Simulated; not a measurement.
**ZrCl (sextet): PBE, BLYP, r2SCAN, B97M-V, PBE0 over vertical spin and charge gaps, def2-QZVPP**

Aim: run ZrCl (sextet) with these functionals over vertical spin and charge gaps, and hold them against the top wave-function level at the same points.

Program: an electronic-structure code, Gaussian basis. Level of theory: def2-QZVPP, all electrons in the functionals. These are calculated values, not measurements.

The runs, in order: PBE, BLYP, r2SCAN, B97M-V, PBE0, at charge 0, sextet; charge 0, quartet; charge 0, octet; charge 1, quintet; charge 1, septet.

**1. The system**

The geometry is a PBE0/def2-TZVP stationary point (not a proven minimum). No spin-orbit coupling is included. Elements past krypton take def2 core potentials.

2 atoms, charge 0, spin multiplicity 6.

Atoms are counted from 1 here; the program's logs count them from 0.

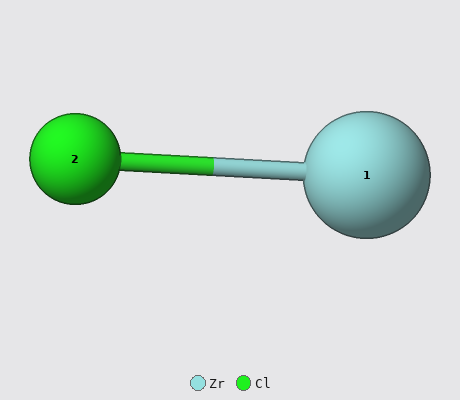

The geometry (zirconium light teal, chlorine green); atoms are numbered from 1 in the order of the file.

No dispersion term is added; B97M-V holds VV10 nonlocal correlation.

The geometry shown and the zero of energy belong to the point charge 0, sextet. The yardstick, UCCSD(T), and other wave-function levels (R restricted, U unrestricted, valence and pair active spaces) come from earlier runs.

**2. PBE, charge 0, sextet**

in.yaml

```yaml
crystal:
  periodic: [false, false, false]
  atoms:
    - {symbol: Zr, position_ang: [0.000000, 0.000000, 0.000000]}
    - {symbol: Cl, position_ang: [0.000000, 0.000000, 3.133000]}
basis:
  gaussian: {orbitals: "def2-QZVPP.json"}
magnetization: {spin_polarized: true, initial_magnetization: 5}
hamiltonian: {xc: {name: PBE}}
output: {orbitals: {seedname: orbitals}}
```

The run is started by

```console
> dft run in.yaml --threads 2 --pin off --events-out ev --progress --plain --max-ram 24576MiB --backend cuda --devices 0, --max-vram 18GiB
```

Standard output:

```text
Functional definition: PBE
  name "PBE"
  cite "Perdew, Burke & Ernzerhof, Phys. Rev. Lett. 77, 3865 (1996) doi:10.1103/PhysRevLett.77.3865"
  parent pbe
  parameter kappa = 0.804
  parameter beta = 0.06672455060314922
  exchange = pbe_x(kappa = kappa, mu = beta*pi^2/3)
  correlation = pbe_c(beta = beta)
700 factors; their error is unknown
mean field evaluation 1: about -13789.1139 eV, gradient 2.3e1 eV
mean field evaluation 2: about -13764.3577 eV, gradient 4.2e1 eV
mean field evaluation 4: about -13792.8371 eV, gradient 2.7e0 eV
mean field evaluation 8: about -13792.8715 eV, gradient 2.6e-2 eV
mean field evaluation 16: about -13792.8678 eV, gradient 5.7e-5 eV
mean field evaluation 32: about -13792.8678 eV, gradient 2.7e-6 eV
mean field evaluation 64: about -13792.8682 eV, gradient 7.7e-3 eV
mean field evaluation 96: about -13792.7596 eV, gradient 2.9e-1 eV
mean field evaluation 128: about -13792.0986 eV, gradient 9.4e0 eV
mean field evaluation 160: about -13792.4580 eV, gradient 3.7e-1 eV
mean field evaluation 192: about -13792.4863 eV, gradient 4.1e-2 eV
mean field -13792.86779214 eV, -506.8785422197 hartree, gradient 8.2e-6 eV, S^2 8.754156; 10 other end points of the search recorded, 0 dependent functions left out
reference -13792.86783469 eV, -506.8785437833 hartree; 17, 12 occupied and 134, 139 virtual orbitals, 700 factors
Total energy: -13792.86783469 eV, -506.8785437833 hartree
```

Run time: 16 s. Hardware: 1 × H100 (card shared with other runs) with 2 threads of AMD EPYC 7R13, shared host; peak host memory 0.81 GiB.

From the report: ⟨S²⟩ of the determinant 8.754 (pure sextet: 8.75).

**3. PBE, charge 0, quartet**

in.yaml, as its differences from that of step 2:

```diff
@@ -7,3 +7,3 @@
   gaussian: {orbitals: "def2-QZVPP.json"}
-magnetization: {spin_polarized: true, initial_magnetization: 5}
+magnetization: {spin_polarized: true, initial_magnetization: 3}
 hamiltonian: {xc: {name: PBE}}
```

Launched as before.

Standard output, shortened:

```text
Functional definition: PBE
  name "PBE"
  cite "Perdew, Burke & Ernzerhof, Phys. Rev. Lett. 77, 3865 (1996) doi:10.1103/PhysRevLett.77.3865"
  parent pbe
[...]
700 factors; their error is unknown
[...]
mean field -13796.33430597 eV, -507.0059342532 hartree, gradient 2.7e-6 eV, S^2 3.761319; 12 other end points of the search recorded, 0 dependent functions left out
reference -13796.33434796 eV, -507.0059357962 hartree; 16, 13 occupied and 135, 138 virtual orbitals, 700 factors
Total energy: -13796.33434796 eV, -507.0059357962 hartree
```

Run time: 20 s. Hardware: 1 × H100 (card shared with other runs) with 2 threads of AMD EPYC 7R13, shared host; peak host memory 0.79 GiB.

From the report: ⟨S²⟩ of the determinant 3.761 (pure quartet: 3.75).

From charge 0, sextet: -79.9 kcal/mol.

**4. PBE, charge 0, octet**

in.yaml, as its differences from that of step 3:

```diff
@@ -7,3 +7,3 @@
   gaussian: {orbitals: "def2-QZVPP.json"}
-magnetization: {spin_polarized: true, initial_magnetization: 3}
+magnetization: {spin_polarized: true, initial_magnetization: 7}
 hamiltonian: {xc: {name: PBE}}
```

Same command.

Standard output, shortened:

```text
Functional definition: PBE
  name "PBE"
  cite "Perdew, Burke & Ernzerhof, Phys. Rev. Lett. 77, 3865 (1996) doi:10.1103/PhysRevLett.77.3865"
  parent pbe
[...]
700 factors; their error is unknown
[...]
mean field -13784.16624456 eV, -506.5587662441 hartree, gradient 5.7e-6 eV, S^2 15.754348; 15 other end points of the search recorded, 0 dependent functions left out
reference -13784.16630153 eV, -506.5587683379 hartree; 18, 11 occupied and 133, 140 virtual orbitals, 700 factors
Total energy: -13784.16630153 eV, -506.5587683379 hartree
```

Wall time 15 s (1 × H100 (card shared with other runs) with 2 threads of AMD EPYC 7R13, shared host); peak host memory 0.82 GiB.

From the report: ⟨S²⟩ of the determinant 15.754 (pure octet: 15.75).

From charge 0, sextet: +200.7 kcal/mol.

**5. PBE, charge 1, quintet**

in.yaml, as its differences from that of step 4:

```diff
@@ -7,3 +7,4 @@
   gaussian: {orbitals: "def2-QZVPP.json"}
-magnetization: {spin_polarized: true, initial_magnetization: 7}
+total_charge: 1
+magnetization: {spin_polarized: true, initial_magnetization: 4}
 hamiltonian: {xc: {name: PBE}}
```

Launched as before.

Standard output, shortened:

```text
Functional definition: PBE
  name "PBE"
  cite "Perdew, Burke & Ernzerhof, Phys. Rev. Lett. 77, 3865 (1996) doi:10.1103/PhysRevLett.77.3865"
  parent pbe
[...]
700 factors; their error is unknown
[...]
mean field -13786.91508564 eV, -506.6597842907 hartree, gradient 7.9e-6 eV, S^2 6.004181; 11 other end points of the search recorded, 0 dependent functions left out
reference -13786.91513447 eV, -506.6597860852 hartree; 16, 12 occupied and 135, 139 virtual orbitals, 700 factors
Total energy: -13786.91513447 eV, -506.6597860852 hartree
```

It took 50 s on 1 × H100 (card shared with other runs) with 2 threads of AMD EPYC 7R13, shared host; peak host memory 0.79 GiB.

From the report: ⟨S²⟩ of the determinant 6.004 (pure quintet: 6.00).

From charge 0, sextet: +137.3 kcal/mol.

**6. PBE, charge 1, septet**

in.yaml, as its differences from that of step 5:

```diff
@@ -8,3 +8,3 @@
 total_charge: 1
-magnetization: {spin_polarized: true, initial_magnetization: 4}
+magnetization: {spin_polarized: true, initial_magnetization: 6}
 hamiltonian: {xc: {name: PBE}}
```

The command is unchanged.

Standard output, shortened:

```text
Functional definition: PBE
  name "PBE"
  cite "Perdew, Burke & Ernzerhof, Phys. Rev. Lett. 77, 3865 (1996) doi:10.1103/PhysRevLett.77.3865"
  parent pbe
[...]
700 factors; their error is unknown
[...]
mean field -13780.04497718 eV, -506.4073124614 hartree, gradient 4.8e-6 eV, S^2 12.004106; 8 other end points of the search recorded, 0 dependent functions left out
reference -13780.04502689 eV, -506.4073142881 hartree; 17, 11 occupied and 134, 140 virtual orbitals, 700 factors
Total energy: -13780.04502689 eV, -506.4073142881 hartree
```

Wall time 12 s (1 × H100 (card shared with other runs) with 2 threads of AMD EPYC 7R13, shared host); peak host memory 0.82 GiB.

From the report: ⟨S²⟩ of the determinant 12.004 (pure septet: 12.00).

From charge 0, sextet: +295.7 kcal/mol.

**7. BLYP, charge 0, sextet**

in.yaml

```yaml
crystal:
  periodic: [false, false, false]
  atoms:
    - {symbol: Zr, position_ang: [0.000000, 0.000000, 0.000000]}
    - {symbol: Cl, position_ang: [0.000000, 0.000000, 3.133000]}
basis:
  gaussian: {orbitals: "def2-QZVPP.json"}
magnetization: {spin_polarized: true, initial_magnetization: 5}
hamiltonian: {xc: {name: BLYP}}
```

Launched as before.

Standard output, shortened:

```text
Functional definition: BLYP
  name "BLYP"
  cite "Becke, Phys. Rev. A 38, 3098 (1988) doi:10.1103/PhysRevA.38.3098"
  cite "Lee, Yang & Parr, Phys. Rev. B 37, 785 (1988) doi:10.1103/PhysRevB.37.785"
[...]
700 factors; their error is unknown
[...]
mean field -13796.90604645 eV, -507.0269453282 hartree, gradient 4.3e-6 eV, S^2 8.753311; 9 other end points of the search recorded, 0 dependent functions left out
reference -13796.90631345 eV, -507.0269551404 hartree; 17, 12 occupied and 134, 139 virtual orbitals, 700 factors
Total energy: -13796.90631345 eV, -507.0269551404 hartree
```

It took 19 s on 1 × H100 (card shared with other runs) with 2 threads of AMD EPYC 7R13, shared host; peak host memory 0.82 GiB.

From the report: ⟨S²⟩ of the determinant 8.753 (pure sextet: 8.75).

**8. BLYP, charge 0, quartet**

in.yaml, as its differences from that of step 7:

```diff
@@ -7,3 +7,3 @@
   gaussian: {orbitals: "def2-QZVPP.json"}
-magnetization: {spin_polarized: true, initial_magnetization: 5}
+magnetization: {spin_polarized: true, initial_magnetization: 3}
 hamiltonian: {xc: {name: BLYP}}
```

Same command.

Standard output, shortened:

```text
Functional definition: BLYP
  name "BLYP"
  cite "Becke, Phys. Rev. A 38, 3098 (1988) doi:10.1103/PhysRevA.38.3098"
  cite "Lee, Yang & Parr, Phys. Rev. B 37, 785 (1988) doi:10.1103/PhysRevB.37.785"
[...]
700 factors; their error is unknown
[...]
mean field -13800.50883143 eV, -507.1593452343 hartree, gradient 6.6e-6 eV, S^2 3.754633; 11 other end points of the search recorded, 0 dependent functions left out
reference -13800.50909758 eV, -507.1593550151 hartree; 16, 13 occupied and 135, 138 virtual orbitals, 700 factors
Total energy: -13800.50909758 eV, -507.1593550151 hartree
```

It took 14 s on 1 × H100 (card shared with other runs) with 2 threads of AMD EPYC 7R13, shared host; peak host memory 0.78 GiB.

From the report: ⟨S²⟩ of the determinant 3.755 (pure quartet: 3.75).

From charge 0, sextet: -83.1 kcal/mol.

**9. BLYP, charge 0, octet**

in.yaml, as its differences from that of step 8:

```diff
@@ -7,3 +7,3 @@
   gaussian: {orbitals: "def2-QZVPP.json"}
-magnetization: {spin_polarized: true, initial_magnetization: 3}
+magnetization: {spin_polarized: true, initial_magnetization: 7}
 hamiltonian: {xc: {name: BLYP}}
```

Launched as before.

Standard output, shortened:

```text
Functional definition: BLYP
  name "BLYP"
  cite "Becke, Phys. Rev. A 38, 3098 (1988) doi:10.1103/PhysRevA.38.3098"
  cite "Lee, Yang & Parr, Phys. Rev. B 37, 785 (1988) doi:10.1103/PhysRevB.37.785"
[...]
700 factors; their error is unknown
[...]
mean field -13787.91848503 eV, -506.6966585380 hartree, gradient 4.4e-6 eV, S^2 15.753286; 14 other end points of the search recorded, 0 dependent functions left out
reference -13787.91877600 eV, -506.6966692310 hartree; 18, 11 occupied and 133, 140 virtual orbitals, 700 factors
Total energy: -13787.91877600 eV, -506.6966692310 hartree
```

Wall time 15 s (1 × H100 (card shared with other runs) with 2 threads of AMD EPYC 7R13, shared host); peak host memory 0.82 GiB.

From the report: ⟨S²⟩ of the determinant 15.753 (pure octet: 15.75).

From charge 0, sextet: +207.3 kcal/mol.

**10. BLYP, charge 1, quintet**

in.yaml, as its differences from that of step 9:

```diff
@@ -7,3 +7,4 @@
   gaussian: {orbitals: "def2-QZVPP.json"}
-magnetization: {spin_polarized: true, initial_magnetization: 7}
+total_charge: 1
+magnetization: {spin_polarized: true, initial_magnetization: 4}
 hamiltonian: {xc: {name: BLYP}}
```

Same command.

Standard output, shortened:

```text
Functional definition: BLYP
  name "BLYP"
  cite "Becke, Phys. Rev. A 38, 3098 (1988) doi:10.1103/PhysRevA.38.3098"
  cite "Lee, Yang & Parr, Phys. Rev. B 37, 785 (1988) doi:10.1103/PhysRevB.37.785"
[...]
700 factors; their error is unknown
[...]
mean field -13791.20483927 eV, -506.8174298289 hartree, gradient 4.5e-6 eV, S^2 6.003379; 24 other end points of the search recorded, 0 dependent functions left out
reference -13791.20512626 eV, -506.8174403755 hartree; 16, 12 occupied and 135, 139 virtual orbitals, 700 factors
Total energy: -13791.20512626 eV, -506.8174403755 hartree
```

Wall time 43 s (1 × H100 (card shared with other runs) with 2 threads of AMD EPYC 7R13, shared host); peak host memory 0.82 GiB.

From the report: ⟨S²⟩ of the determinant 6.003 (pure quintet: 6.00).

From charge 0, sextet: +131.5 kcal/mol.

**11. BLYP, charge 1, septet**

in.yaml, as its differences from that of step 10:

```diff
@@ -8,3 +8,3 @@
 total_charge: 1
-magnetization: {spin_polarized: true, initial_magnetization: 4}
+magnetization: {spin_polarized: true, initial_magnetization: 6}
 hamiltonian: {xc: {name: BLYP}}
```

Launched as before.

Standard output, shortened:

```text
Functional definition: BLYP
  name "BLYP"
  cite "Becke, Phys. Rev. A 38, 3098 (1988) doi:10.1103/PhysRevA.38.3098"
  cite "Lee, Yang & Parr, Phys. Rev. B 37, 785 (1988) doi:10.1103/PhysRevB.37.785"
[...]
700 factors; their error is unknown
[...]
mean field -13784.11508789 eV, -506.5568862712 hartree, gradient 3.0e-6 eV, S^2 12.003240; 4 other end points of the search recorded, 0 dependent functions left out
reference -13784.11537417 eV, -506.5568967916 hartree; 17, 11 occupied and 134, 140 virtual orbitals, 700 factors
Total energy: -13784.11537417 eV, -506.5568967916 hartree
```

Run time: 19 s. Hardware: 1 × H100 (card shared with other runs) with 2 threads of AMD EPYC 7R13, shared host; peak host memory 0.83 GiB.

From the report: ⟨S²⟩ of the determinant 12.003 (pure septet: 12.00).

From charge 0, sextet: +295.0 kcal/mol.

**12. r2SCAN, charge 0, sextet**

in.yaml

```yaml
crystal:
  periodic: [false, false, false]
  atoms:
    - {symbol: Zr, position_ang: [0.000000, 0.000000, 0.000000]}
    - {symbol: Cl, position_ang: [0.000000, 0.000000, 3.133000]}
basis:
  gaussian: {orbitals: "def2-QZVPP.json"}
magnetization: {spin_polarized: true, initial_magnetization: 5}
hamiltonian: {xc: {name: r2SCAN}}
```

Same command.

Standard output, shortened:

```text
Functional definition: r2SCAN
  name "r2SCAN"
  cite "Furness, Kaplan, Ning, Perdew & Sun, J. Phys. Chem. Lett. 11, 8208 (2020) doi:10.1021/acs.jpclett.0c02405"
  cite "Furness, Kaplan, Ning, Perdew & Sun, J. Phys. Chem. Lett. 11, 9248 (2020) doi:10.1021/acs.jpclett.0c03077"
  parent r2scan
[...]
700 factors; their error is unknown
[...]
mean field -13797.71113851 eV, -507.0565319159 hartree, gradient 5.2e-6 eV, S^2 8.758912; 13 other end points of the search recorded, 0 dependent functions left out
reference -13797.71115998 eV, -507.0565327048 hartree; 17, 12 occupied and 134, 139 virtual orbitals, 700 factors
Total energy: -13797.71115998 eV, -507.0565327048 hartree
```

Run time: 17 s. Hardware: 1 × H100 (card shared with other runs) with 2 threads of AMD EPYC 7R13, shared host; peak host memory 0.84 GiB.

From the report: ⟨S²⟩ of the determinant 8.759 (pure sextet: 8.75).

**13. r2SCAN, charge 0, quartet**

in.yaml, as its differences from that of step 12:

```diff
@@ -7,3 +7,3 @@
   gaussian: {orbitals: "def2-QZVPP.json"}
-magnetization: {spin_polarized: true, initial_magnetization: 5}
+magnetization: {spin_polarized: true, initial_magnetization: 3}
 hamiltonian: {xc: {name: r2SCAN}}
```

Same command.

Standard output, shortened:

```text
Functional definition: r2SCAN
  name "r2SCAN"
  cite "Furness, Kaplan, Ning, Perdew & Sun, J. Phys. Chem. Lett. 11, 8208 (2020) doi:10.1021/acs.jpclett.0c02405"
  cite "Furness, Kaplan, Ning, Perdew & Sun, J. Phys. Chem. Lett. 11, 9248 (2020) doi:10.1021/acs.jpclett.0c03077"
  parent r2scan
[...]
700 factors; their error is unknown
[...]
mean field -13801.08001342 eV, -507.1803357850 hartree, gradient 3.3e-6 eV, S^2 3.764700; 11 other end points of the search recorded, 0 dependent functions left out
reference -13801.08003541 eV, -507.1803365934 hartree; 16, 13 occupied and 135, 138 virtual orbitals, 700 factors
Total energy: -13801.08003541 eV, -507.1803365934 hartree
```

Wall time 25 s (1 × H100 (card shared with other runs) with 2 threads of AMD EPYC 7R13, shared host); peak host memory 0.84 GiB.

From the report: ⟨S²⟩ of the determinant 3.765 (pure quartet: 3.75).

From charge 0, sextet: -77.7 kcal/mol.

**14. r2SCAN, charge 0, octet**

in.yaml, as its differences from that of step 13:

```diff
@@ -7,3 +7,3 @@
   gaussian: {orbitals: "def2-QZVPP.json"}
-magnetization: {spin_polarized: true, initial_magnetization: 3}
+magnetization: {spin_polarized: true, initial_magnetization: 7}
 hamiltonian: {xc: {name: r2SCAN}}
```

The command is unchanged.

Standard output, shortened:

```text
Functional definition: r2SCAN
  name "r2SCAN"
  cite "Furness, Kaplan, Ning, Perdew & Sun, J. Phys. Chem. Lett. 11, 8208 (2020) doi:10.1021/acs.jpclett.0c02405"
  cite "Furness, Kaplan, Ning, Perdew & Sun, J. Phys. Chem. Lett. 11, 9248 (2020) doi:10.1021/acs.jpclett.0c03077"
  parent r2scan
[...]
700 factors; their error is unknown
[...]
mean field -13788.76972918 eV, -506.7279411836 hartree, gradient 2.6e-6 eV, S^2 15.758827; 14 other end points of the search recorded, 0 dependent functions left out
reference -13788.76977655 eV, -506.7279429243 hartree; 18, 11 occupied and 133, 140 virtual orbitals, 700 factors
Total energy: -13788.76977655 eV, -506.7279429243 hartree
```

It took 29 s on 1 × H100 (card shared with other runs) with 2 threads of AMD EPYC 7R13, shared host; peak host memory 0.85 GiB.

From the report: ⟨S²⟩ of the determinant 15.759 (pure octet: 15.75).

From charge 0, sextet: +206.2 kcal/mol.

**15. r2SCAN, charge 1, quintet**

in.yaml, as its differences from that of step 14:

```diff
@@ -7,3 +7,4 @@
   gaussian: {orbitals: "def2-QZVPP.json"}
-magnetization: {spin_polarized: true, initial_magnetization: 7}
+total_charge: 1
+magnetization: {spin_polarized: true, initial_magnetization: 4}
 hamiltonian: {xc: {name: r2SCAN}}
```

Same command.

Standard output, shortened:

```text
Functional definition: r2SCAN
  name "r2SCAN"
  cite "Furness, Kaplan, Ning, Perdew & Sun, J. Phys. Chem. Lett. 11, 8208 (2020) doi:10.1021/acs.jpclett.0c02405"
  cite "Furness, Kaplan, Ning, Perdew & Sun, J. Phys. Chem. Lett. 11, 9248 (2020) doi:10.1021/acs.jpclett.0c03077"
  parent r2scan
[...]
700 factors; their error is unknown
[...]
mean field -13791.77764532 eV, -506.8384800629 hartree, gradient 2.6e-6 eV, S^2 6.008651; 28 other end points of the search recorded, 0 dependent functions left out
reference -13791.77766538 eV, -506.8384808000 hartree; 16, 12 occupied and 135, 139 virtual orbitals, 700 factors
Total energy: -13791.77766538 eV, -506.8384808000 hartree
```

Wall time 54 s (1 × H100 (card shared with other runs) with 2 threads of AMD EPYC 7R13, shared host); peak host memory 0.85 GiB.

From the report: ⟨S²⟩ of the determinant 6.009 (pure quintet: 6.00).

From charge 0, sextet: +136.8 kcal/mol.

**16. r2SCAN, charge 1, septet**

in.yaml, as its differences from that of step 15:

```diff
@@ -8,3 +8,3 @@
 total_charge: 1
-magnetization: {spin_polarized: true, initial_magnetization: 4}
+magnetization: {spin_polarized: true, initial_magnetization: 6}
 hamiltonian: {xc: {name: r2SCAN}}
```

Launched as before.

Standard output, shortened:

```text
Functional definition: r2SCAN
  name "r2SCAN"
  cite "Furness, Kaplan, Ning, Perdew & Sun, J. Phys. Chem. Lett. 11, 8208 (2020) doi:10.1021/acs.jpclett.0c02405"
  cite "Furness, Kaplan, Ning, Perdew & Sun, J. Phys. Chem. Lett. 11, 9248 (2020) doi:10.1021/acs.jpclett.0c03077"
  parent r2scan
[...]
700 factors; their error is unknown
[...]
mean field -13784.81984358 eV, -506.5827855651 hartree, gradient 7.9e-6 eV, S^2 12.008724; 12 other end points of the search recorded, 0 dependent functions left out
reference -13784.81986664 eV, -506.5827864126 hartree; 17, 11 occupied and 134, 140 virtual orbitals, 700 factors
Total energy: -13784.81986664 eV, -506.5827864126 hartree
```

Run time: 13 s. Hardware: 1 × H100 (card shared with other runs) with 2 threads of AMD EPYC 7R13, shared host; peak host memory 0.85 GiB.

From the report: ⟨S²⟩ of the determinant 12.009 (pure septet: 12.00).

From charge 0, sextet: +297.3 kcal/mol.

**17. B97M-V, charge 0, sextet**

in.yaml

```yaml
crystal:
  periodic: [false, false, false]
  atoms:
    - {symbol: Zr, position_ang: [0.000000, 0.000000, 0.000000]}
    - {symbol: Cl, position_ang: [0.000000, 0.000000, 3.133000]}
basis:
  gaussian: {orbitals: "def2-QZVPP.json"}
magnetization: {spin_polarized: true, initial_magnetization: 5}
hamiltonian: {xc: {name: B97M-V}}
```

Same command.

Standard output, shortened:

```text
Functional definition: B97M-V
  name "B97M-V"
  cite "Mardirossian & Head-Gordon, J. Chem. Phys. 142, 074111 (2015) doi:10.1063/1.4907719"
  cite "Becke, J. Chem. Phys. 107, 8554 (1997) doi:10.1063/1.475007"
  cite "Vydrov & Van Voorhis, J. Chem. Phys. 133, 244103 (2010) doi:10.1063/1.3521275"
  # Of w^i u^j: cxij and so on, Table III.
[...]
  gx(w, u) = cx00 + cx01*u + cx02*u^2 + (cx10 + cx11*u)*w
  gss(w, u) = css00 + css02*u^2 + css10*w + (css32*w^3 + css42*w^4)*u^2
  gos(w, u) = cos00 + cos01*u + cos03*u^3 + cos10*w + cos32*w^3*u^2
[...]
      + integral(e_c_pw_mod_opposite_spin*gos(b97_w_opposite, b97_u_opposite)) + vv10(b, c)
700 factors; their error is unknown
[...]
mean field -13794.73948253 eV, -506.9473255726 hartree, gradient 8.1e-6 eV, S^2 8.755849; 14 other end points of the search recorded, 0 dependent functions left out
reference -13794.73954290 eV, -506.9473277914 hartree; 17, 12 occupied and 134, 139 virtual orbitals, 700 factors
Total energy: -13794.73954290 eV, -506.9473277914 hartree
```

Wall time 25 s (1 × H100 (card shared with other runs) with 2 threads of AMD EPYC 7R13, shared host); peak host memory 0.94 GiB.

From the report: ⟨S²⟩ of the determinant 8.756 (pure sextet: 8.75).

[end of part 1 of 2]
